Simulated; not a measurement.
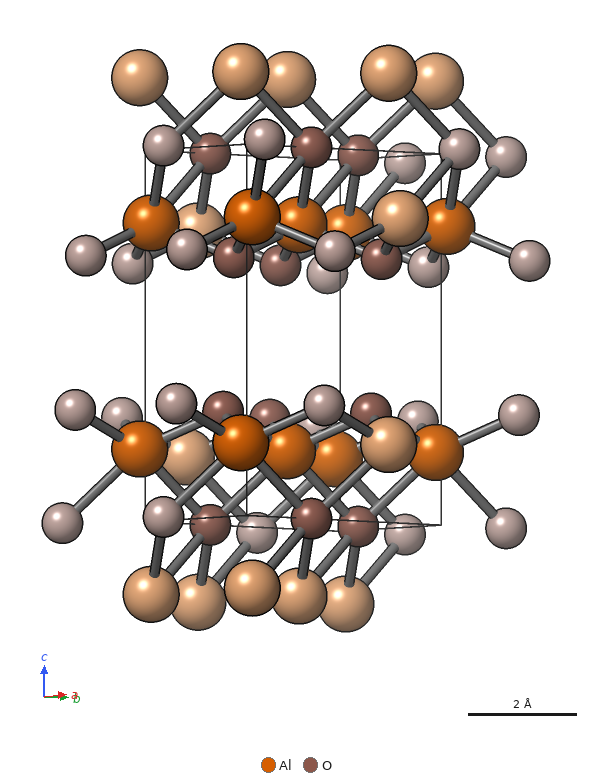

The structure (ball-and-stick view of the cell 2 times as large as that of the calculation, set on its symmetry axes, seen at an oblique angle; neighbours outside the cell are drawn fainter).

Single-point calculation, with input and output: Al2O3

System: Al2O3 (C2, 5 atoms in the cell).
Method: DFT LDA+D3(BJ), scalar-relativistic, plane waves, PAW, no spin polarisation.

The structure derives from a Materials Project entry.

## Input file
```yaml
crystal:
  lattice:
    - [2.821676742, 0.0, 0.0]
    - [-1.410838371, 2.4436437398, 0.0]
    - [0.0, 0.0, 6.9394464647]
  atoms:
    - { symbol: Al, position: [0.0567038731, 0.0, 0.1965910813] }
    - { symbol: Al, position: [-0.0567038731, 0.0, 0.8034089187] }
    - { symbol: O, position: [0.3857689551, 0.6666666667, 0.2931479119] }
    - { symbol: O, position: [0.6666666667, 0.3333333333, 0.0] }
    - { symbol: O, position: [0.2808977115, 0.6666666667, 0.7068520881] }
basis:
  ecutwfc: 520.0
kpoints:
  mp_grid: { grid: [9, 9, 4] }
hamiltonian:
  xc: lda
  pseudopotentials: { kind: paw }
  dispersion: d3bj
scf:
  occupations: { method: gaussian, width: 0.05 }
output:
  forces: true
  stress: true
  eigenvalues: true
  write_density: true
  write_potential: true
  elf: true
  volumetric_format: npy
```

Hardware: 1 thread of Arm Neoverse N1, 98 GiB of memory available, shared host.

Run as:
```bash
dft run input.yaml --threads 1 --pin off --max-ram 2048MiB --backend cpu --events-out ev --progress --plain --runs-dir out
```

## Log
```
Warning: the engine holds no damping parameters fitted to this dispersion correction and functional, so the run takes those fitted to pbe (hamiltonian.dispersion, under Limitations)
Engine: dft, aarch64-unknown-linux-gnu
Pseudopotentials: kind: paw
Pseudopotential: Al, paw, valence charge 3, recommended cutoff 420 eV (normal), Al.paw
Pseudopotential: O, paw, valence charge 6, recommended cutoff 420 eV (normal), O.paw
Functional definition: SPW92
  exchange = slater_x
  correlation = pw_c
Crystal: 5 atoms, lattice volume = 47.849 Å³
Basis set: ecut = 520 eV, 1261 PW (Γ)
Bands: 17, of which v1, the nominal top of the filled ones, is band 12 counted from 1 (11 counted from 0)
Symmetry: 2 space group operations
Space group: C2 (ITA 5), of the structure as read, at distance tolerance 3.6e-5 Å
k-points: 95 of 324 (time reversal used)
Non-local potential: Al, projectors of the file, l = 0: 2, l = 1: 2, l = 2: 1
Non-local potential: O, projectors of the file, l = 0: 2, l = 1: 2, l = 2: 1
PAW form: soft (Blöchl's): semilocal exchange-correlation on the pseudo side does not see the compensation charge
PAW frozen core: Al, regenerated for the run's functional, and the local potential with it (the file was generated under x = pbe(κ = 0.804, μ = 0.2195149727645171), c = pbe(β = 0.06672455060314922))
PAW frozen core: O, regenerated for the run's functional, and the local potential with it (the file was generated under x = pbe(κ = 0.804, μ = 0.2195149727645171), c = pbe(β = 0.06672455060314922))
PAW one-centre angular grid: Al, 110 points (default); XC on 64 Gauss nodes
PAW one-centre angular grid: O, 110 points (default); XC on 64 Gauss nodes
Initial density: superposition of atomic densities (neutral atoms: chi_scale 0, normalization atom), corrected by the library's trained network
Initial wavefunctions: pseudopotential atomic-orbital guess
Functional: x = slater, c = lda
SCF iter   1: F=—  HF=-2699.656931 eV  |F-HF|=—  |Δ(HF+E_count)|=         —  Δρ=1.47e-2  dr2=9.05e-2  ethr=1.77e-3  ⟨swp⟩=6.1  Hψ=9962  notcnv=0
preconditioner: auto → none  [insulator: Δε(μ)=4.701 eV  Ē_g=16.478 eV  σ=0.050 eV  W_gap=1.00  n_scr=4 (ndim 8)  ℏωp=26.3 eV  f_vac=0.063  D(μ)=0.00/eV (n_scr^D=0)  ε∞_Penn≈3.5]
SCF iter   2: F=—  HF=-2699.633284 eV  |F-HF|=—  |Δ(HF+E_count)|=   2.36e-2  Δρ=7.14e-3  dr2=1.22e-2  ethr=3.77e-4  ⟨swp⟩=2.8  Hψ=3782  notcnv=0  defer=95
SCF iter   3: F=—  HF=-2699.629219 eV  |F-HF|=—  |Δ(HF+E_count)|=   4.06e-3  Δρ=1.86e-3  dr2=6.94e-4  ethr=5.10e-5  ⟨swp⟩=2.0  Hψ=2829  notcnv=0  defer=95
SCF iter   4: F=—  HF=-2699.629032 eV  |F-HF|=—  |Δ(HF+E_count)|=   1.87e-4  Δρ=1.04e-3  dr2=4.11e-4  ethr=2.89e-6  ⟨swp⟩=2.1  Hψ=2476  notcnv=0  defer=95
SCF iter   5: F=—  HF=-2699.628926 eV  |F-HF|=—  |Δ(HF+E_count)|=   1.06e-4  Δρ=1.38e-4  dr2=6.61e-6  ethr=1.71e-6  ⟨swp⟩=2.4  Hψ=2394  notcnv=0  defer=95
SCF iter   6: F=—  HF=-2699.628924 eV  |F-HF|=—  |Δ(HF+E_count)|=   2.43e-6  Δρ=4.57e-5  dr2=4.34e-7  ethr=2.75e-8  ⟨swp⟩=2.4  Hψ=2580  notcnv=0  defer=95
SCF iter   7: F=-2699.628924 eV  HF=-2699.628924 eV  |F-HF|=1.64e-8  |Δ(HF+E_count)|=   2.68e-8  Δρ=1.09e-5  dr2=2.56e-8  ethr=4.17e-10  ⟨swp⟩=14.3  Hψ=12922  notcnv=0
SCF 1 converged in 7 iterations: F = -2699.628924 eV  dr2 = 2.56e-8
  greatest PAW one-centre occupation: 0.859 electrons in one spin orbital (limit 2), on the O atom at site 4 (counted from 0), in its partial waves of l = 0
SCF converged after 7 iterations
Free energy (F): -2699.628924 eV
Harris-Foulkes:  -2699.628924 eV  (|F-HF|=1.64e-8)
Internal energy: -2699.628924 eV  (E = F + TS)
E sigma→0 (E₀):  -2699.628924 eV
Fermi energy:    8.263027 eV
--- Per-component energies (eV) ---
  E_band       = -17.189647
  E_kinetic    = 587.768436
  E_local      = -1236.351227  (includes V_loc(G=0)·N_el)
  E_nonlocal   = 171.322235
  E_hartree    = 463.408056
  E_xc         = -301.619368
  E_vxc        = -345.324911  (∫ρ·V_xc dr)
  E_paw        = -1330.786881  (= ΣΔE_a)
  E_vpaw       = -121.424510  (= ΣTr[D̂ρ^β])
  E_aug_tail   = 0.002339  (compensation charges beyond the density's cutoff)
  E_ewald      = -1052.720593
  E_disp       = -1.054119  (pairwise vdW)
  E_core_change = 0.402198  (= ΣΔE_core)
  E_smearing   = -0.000000  (= −TS)
  E_closure    = 0.000000  (closes the sum)
  Σ components = -2699.628924   (vs F -2699.628924, Δ=0.00e0)
--- Forces (eV/Å), atoms counted from 1 ---
  atom   1  Al    -0.02814634    -0.02155817     0.02984456
  atom   2  Al     0.02814634    -0.02155817    -0.02984456
  atom   3  O     -0.00188656     0.03335653     0.04467364
  atom   4  O      0.00000000    -0.02359937     0.00000000
  atom   5  O      0.00188656     0.03335653    -0.04467364
  max |Σ_I F_I| component: 2.65e-6 eV/Å
--- Stress (GPa, compression-positive) ---
        1.191252       0.000000      -1.061581
        0.000000       0.411371       0.000000
       -1.061580       0.000000       0.502495
  P = ⅓ Tr σ = 0.7017 GPa (7.017 kbar)
--- Band table (eV; the first three rows and the last of 95) ---
  k-point 0: bands = ["-13.4685", "-12.0749", "-10.9348", "0.3490", "2.7750", "3.9200", "3.9416", "4.3196", "4.3237", "4.8880", "4.8908", "5.7641", "10.6594", "13.4833", "14.6575", "18.1306", "19.7088"]
  k-point 1: bands = ["-13.4500", "-12.1406", "-10.8787", "0.1681", "3.2383", "3.9319", "3.9515", "4.3022", "4.3029", "4.8951", "4.9005", "5.3597", "10.9359", "13.3850", "14.4463", "18.4252", "19.8238"]
  k-point 2: bands = ["-13.4303", "-12.2028", "-10.8271", "0.0170", "3.9279", "3.9467", "3.9550", "4.2799", "4.2950", "4.7009", "4.9056", "4.9109", "11.2438", "13.2194", "14.2826", "18.6689", "20.1023"]
  k-point 94: bands = ["-11.8100", "-11.0538", "-10.5023", "0.0121", "0.2035", "1.0001", "2.3637", "2.5785", "3.2464", "3.5729", "4.9470", "5.2721", "14.5172", "15.6388", "16.0093", "16.7434", "18.0169"]
```

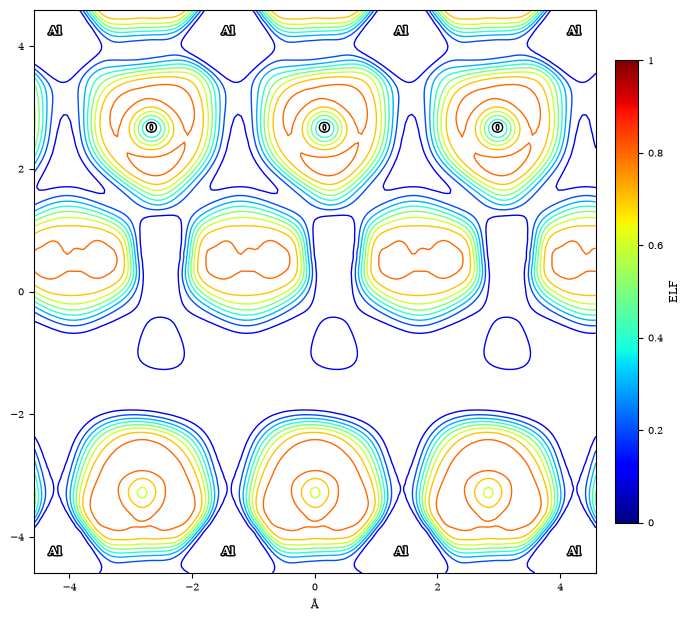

ELF on the (011̄) plane of the conventional cell. Al–O (2.02 Å): the ELF is about 0.70 at the midpoint. Core electrons are frozen (PAW), so the fields are smoothed inside the atomic spheres.

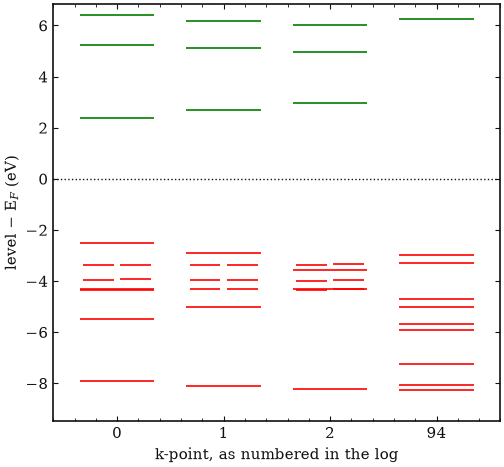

Kohn–Sham levels near the Fermi level (dotted) at the few k-points that the log prints; levels within 0.02 eV of each other stand side by side. Among these points the highest filled and lowest empty levels are 4.90 eV apart; the gap on the full mesh, 4.79 eV, has an edge at a point that isn't printed.

## Results in brief

| quantity | value |
| --- | --- |
| outcome | converged |
| space group (tolerance 0.01 Å) | C2 (5) |
| electrons treated | 24 |
| free energy | −2699.6289 eV |
| Fermi energy | 8.263 eV |
| gap on the k-point mesh | 4.79 eV |
| pressure | 0.70 GPa |
| largest force (length of the vector) | 0.056 eV/Å |
| wall time | 26 s |
| peak memory | 0.38 GiB |

Notes on the run: the dispersion correction has no parameters fitted for this combination and takes those fitted for PBE.
